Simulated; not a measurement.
# Spin–orbit coupling in the absorption of CdF₂

CdF₂ in the cubic space group Fm3̄m; a = 5.388 Å. Both runs use PBE on 8 × 8 × 8 k-points, from independent transitions between the bands; one adds spin–orbit coupling. The plot shows ε₂.

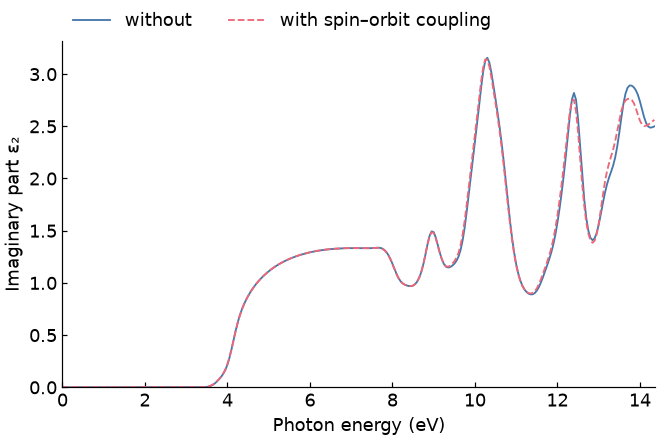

| run | smallest vertical gap (eV) | ε∞ | one peak of ε₂ (eV) |
| --- | --- | --- | --- |
| without | 3.60 | 2.95 | 10.3 |
| with spin–orbit coupling | 3.51 | 2.95 | 10.3 |

The coupling changes the smallest vertical gap by −0.09 eV. In the range drawn the two curves lie at most 6 % of the tallest peak apart. Small bumps can be left over from the k-mesh. The attraction between electron and hole is left out; it would move strength to lower energies. Local fields are left out. The smallest gap of all, 3.16 eV on the mesh, is indirect; the weak absorption that sets in there needs phonons and is missing here. PBE as a rule gives too small a gap.

Unless a measurement is named, the values are calculated.

Wall times of the underlying runs (SCF and optical response, CdF2, 3 atoms, k-mesh 7×7×7, cutoff 420 eV, dense mesh 8×8×8), all on 4 threads of Intel Xeon 6975P-C (Granite Rapids), shared host:

| level | wall time |
| --- | --- |
| PBE | 3.1 s |
| PBE, spin-orbit | 16 s |
